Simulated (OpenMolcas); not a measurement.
# Run report: Cr³⁺, multiconfigurational calculation

Cr³⁺, among 6 point charges of −2.2 e at 1.87 Å, octahedron (Oh), whose field is part of the energies. Computed at this level: state-averaged CASSCF, active space 3 electrons in the shell 3d, basis ANO-RCC-VDZP, DKH2 scalar Hamiltonian, spin-orbit coupling by RASSI with atomic mean-field integrals (OpenMolcas).

### Log (extracts)
```
--- SEWARD ---
Basis set label: CR.ANO-RCC...5S4P2D1F.

      Electronic valence basis set:
      ------------------
      Associated Effective Charge  24.000000 au
      Associated Actual Charge     24.000000 au
      Nuclear Model: Point charge

      Shell  nPrim  nBasis  Cartesian Spherical Contaminant
         s      21       5        X
         p      15       4        X
         d      10       2                 X
         f       6       1                 X
                  Relativistic Douglas-Kroll-Hess integrals:
                    - DKH order of Hamiltonian: 2
                    - DKH order of Properties : 0
                  Atomic mean-field integrals
--- RASSCF ---
Wave function specifications:
      -----------------------------

      Number of closed shell electrons          18
      Number of electrons in active shells       3
      Max number of holes in RAS1 space          0
      Max nr of electrons in RAS3 space          0
      Number of inactive orbitals                9
      Number of active orbitals                  5
      Number of secondary orbitals              20
      Spin quantum number                      1.5
      State symmetry                             1
Orbital specifications:
      -----------------------

      Symmetry species                           1   2
                                                ag  au
      Frozen orbitals                            0   0
      Inactive orbitals                          3   6
      Active orbitals                            5   0
      RAS1 orbitals                              0   0
      RAS2 orbitals                              5   0
      RAS3 orbitals                              0   0
      Secondary orbitals                         7  13
      Deleted orbitals                           0   0
      Number of basis functions                 15  19
      Number of CSFs                            10
      Number of root(s) required                10
      Iter CI   SX   CI       RASSCF       Energy    max ROT     max BLB   max BLB  Level Ln srch  Step   QN
          iter iter root      energy       change     param      element    value   shift minimum  type update
 Nr of preliminary CI iterations:   1
      Total energies have been shifted. Add                -1000.00 au
        1   1    7    0   -58.71945588    0.00E+00  -2.15E-01*   4  10 2 -3.82E-01*  0.26   0.00    SX    NO
        2   1    6    0   -58.93705862   -2.18E-01* -3.11E-02    6  12 2  1.79E-01*  0.52   0.00    SX    NO
        3   1    6    0   -58.95046814   -1.34E-02*  1.52E-02    3  12 2  1.87E-02*  0.46   0.00    SX    NO
        4   1    6    0   -58.95129874   -8.31E-04*  1.95E-03    6  12 2  1.21E-02*  0.48   0.00    SX    NO
        5   1    5    0   -58.95136072   -6.20E-05*  8.70E-04    1  10 2  1.32E-03*  0.47   0.85    QN   YES
        6   1    4    0   -58.95136541   -4.69E-06*  1.92E-04    3  10 1  1.93E-04*  0.47   1.13    QN   YES
        7   1    4    0   -58.95136556   -1.45E-07* -1.49E-05    3  10 1  4.76E-05   0.47   1.08    QN   YES
        8   1    3    0   -58.95136556   -2.04E-09  -2.60E-06    6   9 2 -5.95E-06   0.47   1.10    QN   YES
      Convergence after  8 iterations
        9   1    3    0   -58.95136556   -5.34E-11  -2.60E-06    5  11 2 -7.29E-07   0.47   1.10    QN   YES
      Natural orbitals and occupation numbers for root  1
      sym 1:   1.000000   1.000000  -0.000000   1.000000   0.000000
      Natural orbitals and occupation numbers for root  2
      sym 1:   1.000000   0.786650   0.786650   0.213350   0.213350
      Natural orbitals and occupation numbers for root  3
      sym 1:   1.000000   0.213226   0.786774   0.786774   0.213226
::    RASSCF root number  1 Total energy:  -1059.01522816
::    RASSCF root number  2 Total energy:  -1058.98197517
::    RASSCF root number  3 Total energy:  -1058.98197517
::    RASSCF root number  4 Total energy:  -1058.98197517
::    RASSCF root number  5 Total energy:  -1058.95709920
::    RASSCF root number  6 Total energy:  -1058.95709920
::    RASSCF root number  7 Total energy:  -1058.95709920
::    RASSCF root number  8 Total energy:  -1058.89373476
::    RASSCF root number  9 Total energy:  -1058.89373476
::    RASSCF root number 10 Total energy:  -1058.89373476
--- RASSCF ---
Wave function specifications:
      -----------------------------

      Number of closed shell electrons          18
      Number of electrons in active shells       3
      Max number of holes in RAS1 space          0
      Max nr of electrons in RAS3 space          0
      Number of inactive orbitals                9
      Number of active orbitals                  5
      Number of secondary orbitals              20
      Spin quantum number                      0.5
      State symmetry                             1
Orbital specifications:
      -----------------------

      Symmetry species                           1   2
                                                ag  au
      Frozen orbitals                            0   0
      Inactive orbitals                          3   6
      Active orbitals                            5   0
      RAS1 orbitals                              0   0
      RAS2 orbitals                              5   0
      RAS3 orbitals                              0   0
      Secondary orbitals                         7  13
      Deleted orbitals                           0   0
      Number of basis functions                 15  19
      Number of CSFs                            40
      Number of root(s) required                40
      Iter CI   SX   CI       RASSCF       Energy    max ROT     max BLB   max BLB  Level Ln srch  Step   QN
          iter iter root      energy       change     param      element    value   shift minimum  type update
 Nr of preliminary CI iterations:   1
      Total energies have been shifted. Add                -1000.00 au
        1   1    3    0   -58.83704770    0.00E+00   1.34E-02    8  15 1 -1.34E-02*  0.46   0.00    SX    NO
        2   1    6    0   -58.83810821   -1.06E-03*  1.33E-03    6  12 2 -1.32E-02*  0.44   0.00    SX    NO
        3   1    5    0   -58.83819339   -8.52E-05* -1.09E-03    1  10 2 -1.17E-03*  0.45   0.00    SX    NO
        4   1    5    0   -58.83820056   -7.17E-06*  1.04E-04    6  12 2 -1.05E-03*  0.44   0.00    SX    NO
        5   1    4    0   -58.83820118   -6.13E-07* -1.02E-04    1  10 2 -9.73E-05   0.44   1.04    QN   YES
        6   1    3    0   -58.83820123   -5.77E-08*  7.24E-06    6  12 2  6.56E-06   0.44   1.06    QN   YES
        7   1    3    0   -58.83820123   -2.45E-10   5.17E-07    6   9 2  9.05E-07   0.44   1.03    QN   YES
      Convergence after  7 iterations
        8   1    3    0   -58.83820123   -3.87E-12   5.17E-07    6   9 2  1.75E-07   0.44   1.03    QN   YES
      Natural orbitals and occupation numbers for root  1
      sym 1:   0.989885   0.983960   0.033115   0.072473   0.920567
      Natural orbitals and occupation numbers for root  2
      sym 1:   0.939723   1.009041   0.072473   0.033115   0.945648
      Natural orbitals and occupation numbers for root  3
      sym 1:   0.983233   0.913429   0.053447   0.088276   0.961615
::    RASSCF root number  1 Total energy:  -1058.92619626
::    RASSCF root number  2 Total energy:  -1058.92619626
::    RASSCF root number  3 Total energy:  -1058.92185867
::    RASSCF root number  4 Total energy:  -1058.92185867
::    RASSCF root number  5 Total energy:  -1058.92185867
::    RASSCF root number  6 Total energy:  -1058.90479923
::    RASSCF root number  7 Total energy:  -1058.89948036
::    RASSCF root number  8 Total energy:  -1058.89948036
::    RASSCF root number  9 Total energy:  -1058.89948036
::    RASSCF root number 10 Total energy:  -1058.88693591
::    RASSCF root number 11 Total energy:  -1058.88693591
::    RASSCF root number 12 Total energy:  -1058.88693591
::    RASSCF root number 13 Total energy:  -1058.88423400
::    RASSCF root number 14 Total energy:  -1058.88423400
::    RASSCF root number 15 Total energy:  -1058.88423400
::    RASSCF root number 16 Total energy:  -1058.87517893
::    RASSCF root number 17 Total energy:  -1058.87517893
::    RASSCF root number 18 Total energy:  -1058.86026106
::    RASSCF root number 19 Total energy:  -1058.86026106
::    RASSCF root number 20 Total energy:  -1058.86026106
::    RASSCF root number 21 Total energy:  -1058.84894049
::    RASSCF root number 22 Total energy:  -1058.84894049
::    RASSCF root number 23 Total energy:  -1058.84894049
::    RASSCF root number 24 Total energy:  -1058.84206146
::    RASSCF root number 25 Total energy:  -1058.84206146
::    RASSCF root number 26 Total energy:  -1058.84206146
::    RASSCF root number 27 Total energy:  -1058.81786223
::    RASSCF root number 28 Total energy:  -1058.81786223
::    RASSCF root number 29 Total energy:  -1058.80143041
::    RASSCF root number 30 Total energy:  -1058.79784458
--- RASSI ---
SPIN-FREE ENERGIES:
  (Shifted by EMIN (a.u.) =      -1059.0152281621)

 SF State       Relative EMIN(au)   Rel lowest level(eV)    D:o, cm**(-1)      L_eff

     1             0.0000000000        0.0000000000              0.0000         3.0
     2             0.0332529896        0.9048599437           7298.1876         3.0
     3             0.0332529896        0.9048599437           7298.1876         3.0
     4             0.0332529896        0.9048599437           7298.1876         3.0
     5             0.0581289573        1.5817695102          12757.8315         2.9
     6             0.0581289573        1.5817695102          12757.8315         2.9
     7             0.0581289573        1.5817695102          12757.8315         2.9
    11             0.0890318980        2.4226813643          19540.2430         4.0
    12             0.0890318980        2.4226813643          19540.2430         4.0
    13             0.0933694905        2.5407132705          20492.2345         4.1
    14             0.0933694905        2.5407132705          20492.2345         4.1
    15             0.0933694905        2.5407132705          20492.2345         4.1
    16             0.1104289328        3.0049243435          24236.3493         4.0
    17             0.1157478000        3.1496580930          25403.7057         3.6
    18             0.1157478000        3.1496580930          25403.7057         3.6
    19             0.1157478000        3.1496580930          25403.7057         3.6
     8             0.1214934018        3.3060038839          26664.7196         1.1
     9             0.1214934018        3.3060038839          26664.7196         1.1
    10             0.1214934018        3.3060038839          26664.7196         1.1
    20             0.1282922508        3.4910099879          28156.8944         4.5
    21             0.1282922508        3.4910099879          28156.8944         4.5
    22             0.1282922508        3.4910099879          28156.8944         4.5
    23             0.1309941650        3.5645328198          28749.8961         3.9
    24             0.1309941650        3.5645328198          28749.8961         3.9
    25             0.1309941650        3.5645328198          28749.8961         3.9
    26             0.1400492318        3.8109337393          30737.2535         3.8
    27             0.1400492318        3.8109337393          30737.2535         3.8
    28             0.1549671034        4.2168697054          34011.3479         3.4
    29             0.1549671034        4.2168697054          34011.3479         3.4
    30             0.1549671034        4.2168697054          34011.3479         3.4
    31             0.1662876684        4.5249179733          36495.9247         4.7
    32             0.1662876684        4.5249179733          36495.9247         4.7
    33             0.1662876684        4.5249179733          36495.9247         4.7
    34             0.1731667029        4.7121060373          38005.6983         3.2
    35             0.1731667029        4.7121060373          38005.6983         3.2
    36             0.1731667029        4.7121060373          38005.6983         3.2
    37             0.1973659369        5.3706007406          43316.8162         3.6
    38             0.1973659369        5.3706007406          43316.8162         3.6
    39             0.2137977507        5.8177331731          46923.1825         3.0
    40             0.2173835823        5.9153086212          47710.1816         3.0
Eigenvalues of complex Hamiltonian:
   -----------------------------------
  (Shifted by EMIN (a.u.) =      -1059.0152281621)

 SO State       Relative EMIN(au)   Rel lowest level(eV)    D:o, cm**(-1)     J-value

     1            -0.0001270052        0.0000000000              0.0000         2.7
     2            -0.0001270052        0.0000000000              0.0000         2.7
     3            -0.0001270052        0.0000000000              0.0000         2.6
     4            -0.0001270052        0.0000000000              0.0000         2.7
     5             0.0326734651        0.8925462676           7198.8711         2.5
     6             0.0326734651        0.8925462676           7198.8711         2.5
     7             0.0330038887        0.9015375503           7271.3907         2.6
     8             0.0330038887        0.9015375503           7271.3907         2.6
     9             0.0330038887        0.9015375503           7271.3907         2.8
    10             0.0330038887        0.9015375503           7271.3907         2.8
    11             0.0333920085        0.9120988287           7356.5732         3.0
    12             0.0333920085        0.9120988287           7356.5732         3.0
    13             0.0333920085        0.9120988287           7356.5732         2.6
    14             0.0333920085        0.9120988287           7356.5732         2.6
    15             0.0335286239        0.9158163219           7386.5568         2.9
    16             0.0335286239        0.9158163219           7386.5568         2.9
    17             0.0571738193        1.5592348666          12576.0773         2.3
    18             0.0571738193        1.5592348666          12576.0773         2.3
    19             0.0572794858        1.5621101996          12599.2685         2.4
    20             0.0572794858        1.5621101996          12599.2685         2.4
    21             0.0572794858        1.5621101996          12599.2685         2.4
    22             0.0572794858        1.5621101996          12599.2685         2.4
    23             0.0587455062        1.6020026466          12921.0227         3.0
    24             0.0587455062        1.6020026466          12921.0227         3.5
    25             0.0587455062        1.6020026466          12921.0227         3.1
    26             0.0587455062        1.6020026466          12921.0227         2.6
    27             0.0596145759        1.6256512388          13111.7615         3.4
    28             0.0596145759        1.6256512388          13111.7615         3.4
    29             0.0889159333        2.4229817927          19542.6661         3.1
    30             0.0889159333        2.4229817927          19542.6661         3.1
    31             0.0889159333        2.4229817927          19542.6661         3.1
    32             0.0889159333        2.4229817927          19542.6661         3.1
    33             0.0931521089        2.5382540039          20472.3992         3.6
    34             0.0931521089        2.5382540039          20472.3992         3.6
    35             0.0931521089        2.5382540039          20472.3992         3.3
    36             0.0931521089        2.5382540039          20472.3992         3.3
    37             0.0937659580        2.5549576882          20607.1235         3.1
    38             0.0937659580        2.5549576882          20607.1235         3.1
    39             0.1105709344        3.0122443921          24295.3895         3.3
    40             0.1105709344        3.0122443921          24295.3895         3.3
    41             0.1156307019        3.1499276791          25405.8801         2.7
Weights of the five most important spin-orbit-free states for each spin-orbit state.

 SO State  Total energy (au)           Spin-free states, spin, and weights
 -------------------------------------------------------------------------------------------------------
    1        -0.000127       1 1.5  0.9969    2 1.5  0.0012    3 1.5  0.0011    4 1.5  0.0006   17 0.5  0.0001
    2        -0.000127       1 1.5  0.9969    3 1.5  0.0010    4 1.5  0.0010    2 1.5  0.0008   18 0.5  0.0001
    3        -0.000127       1 1.5  0.9969    4 1.5  0.0016    3 1.5  0.0007    2 1.5  0.0006   19 0.5  0.0001
    4        -0.000127       1 1.5  0.9969    2 1.5  0.0011    3 1.5  0.0010    4 1.5  0.0006   19 0.5  0.0001
    5         0.032673       3 1.5  0.3330    2 1.5  0.3330    4 1.5  0.3330    6 1.5  0.0003    5 1.5  0.0003
    6         0.032673       4 1.5  0.3330    3 1.5  0.3330    2 1.5  0.3330    7 1.5  0.0003    5 1.5  0.0003
    7         0.033004       4 1.5  0.5341    3 1.5  0.2344    2 1.5  0.2248    1 1.5  0.0028    7 1.5  0.0015
    8         0.033004       4 1.5  0.5333    3 1.5  0.2524    2 1.5  0.2076    1 1.5  0.0028    7 1.5  0.0015
    9         0.033004       2 1.5  0.4374    3 1.5  0.4278    4 1.5  0.1281    1 1.5  0.0028    6 1.5  0.0013
   10         0.033004       2 1.5  0.4546    3 1.5  0.4098    4 1.5  0.1289    1 1.5  0.0028    6 1.5  0.0013
   11         0.033392       4 1.5  0.5336    3 1.5  0.2306    2 1.5  0.2302    6 1.5  0.0020    5 1.5  0.0019
   12         0.033392       4 1.5  0.5304    3 1.5  0.2324    2 1.5  0.2315    5 1.5  0.0021    6 1.5  0.0018
```

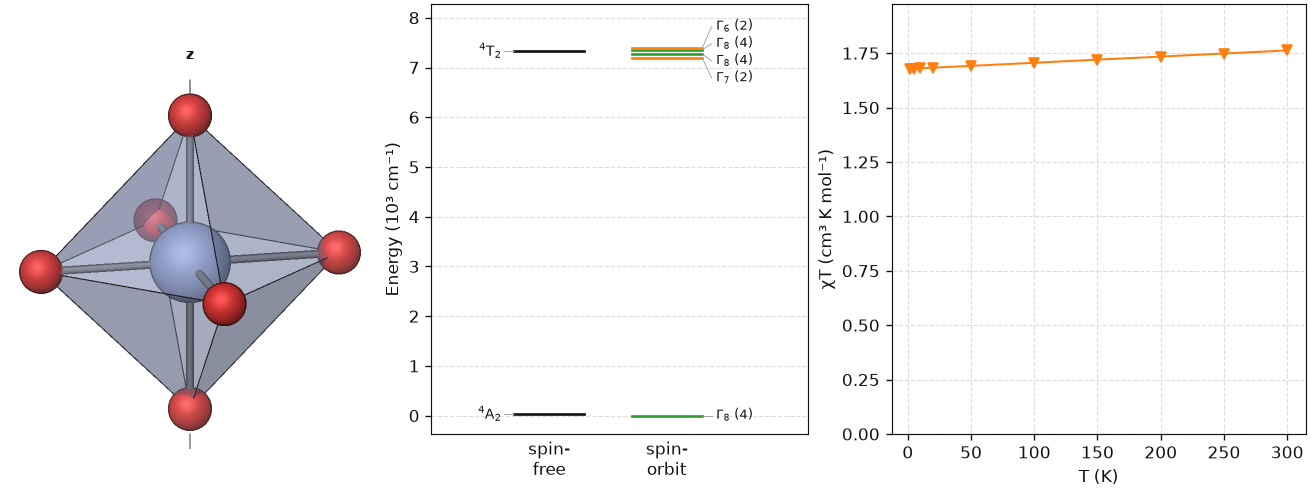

*Cr³⁺ (3d³) among 6 point charges of −2.2 e at 1.87 Å, arranged as: octahedron (Oh), with its levels and susceptibility. Labels give the representation in O, Td, D4 or D3 as the site allows (double group for half-integer spin) where it could be assigned and, in brackets, the degeneracy; spin-free states, where drawn, share the zero of the spin-orbit levels. Powder susceptibility by Van Vleck's formula.*

The ground level is Γ₈, 4-fold degenerate, 100 % from states of spin multiplicity 4. The next level lies at 7,200 cm⁻¹ (Γ₇). The lowest spin-free state is ⁴A₂, from the free-ion F term; of the same spin there follows at 7,300 cm⁻¹ (⁴T₂) above it. χT is 1.68 cm³ K mol⁻¹ at 2 K and 1.76 at 300 K, an effective moment of 3.76 μB.

### Input
```
&GATEWAY
Coord
1

Cr 0.0 0.0 0.0
Basis=ANO-RCC-VDZP
Group=XYZ
NoMove
AngMom=0.0 0.0 0.0
AMFI
XField
3 Angstrom 0
1.870000 0.000000 0.000000 -2.200000
0.000000 1.870000 0.000000 -2.200000
0.000000 0.000000 1.870000 -2.200000
&SEWARD
&RASSCF
FileOrb=start.orb
Symmetry=1
Spin=4
nActEl=3 0 0
Inactive=3 6
Ras2=5 0
CIRoot=10 10 1
SDav=10
CIMx=300
Iter=120 100
PrWF=0.3
OrbListing=Nothing
MaxOrb=0
>>> COPY $Project.JobIph JOB001
&RASSCF
FileOrb=start.orb
Symmetry=1
Spin=2
nActEl=3 0 0
Inactive=3 6
Ras2=5 0
CIRoot=40 40 1
SDav=40
CIMx=300
Iter=120 100
PrWF=0.3
OrbListing=Nothing
MaxOrb=0
>>> COPY $Project.JobIph JOB002
&RASSI
NrOfJobIphs=2 10 40
1 2 3 4 5 6 7 8 9 10
1 2 3 4 5 6 7 8 9 10 11 12 13 14 15 16 17 18 19 20 21 22 23 24 25 26 27
28 29 30 31 32 33 34 35 36 37 38 39 40
IphNames
JOB001
JOB002
EJob
SpinOrbit
DIPRint=1.0
SOCoupling=1000.0
Subsets=2
Property=9
'ANGMOM' 1 'ANGMOM' 2 'ANGMOM' 3 'MLTPL  1' 1 'MLTPL  1' 2 'MLTPL  1' 3
'AMFI' 1 'AMFI' 2 'AMFI' 3
SOProperty=3
'ANGMOM' 1 'ANGMOM' 2 'ANGMOM' 3
```

The file start.orb holds starting orbitals from an earlier step. A driver script formed the levels outside the program, from RASSI's spin-orbit matrix and the active-space energies, averaged over the components of each term or state.

Run as:
```bash
OMP_NUM_THREADS=1 MOLCAS_MEM=1689 MOLCAS_PROJECT=a pymolcas a.inp > a.log  # once for each step of the input, in one work folder
```

### Summary

| quantity | value |
| --- | --- |
| outcome | converged |
| energy of the lowest spin-free term | −1059.01523 hartree |
| energy of the lowest spin-orbit level | −1059.01536 hartree |
| largest spread among components of a term | 0.0 cm⁻¹ |
| hardware | 1 thread of Arm Neoverse V1, 24 GiB of memory available, shared host |
| wall time | 11 s |
| peak memory | 0.35 GiB |

### Remarks

Without dynamic correlation the splittings between terms come out too large, often by 20 to 50 %. Limits: point charges lack covalency, field too small at true ligand charges.
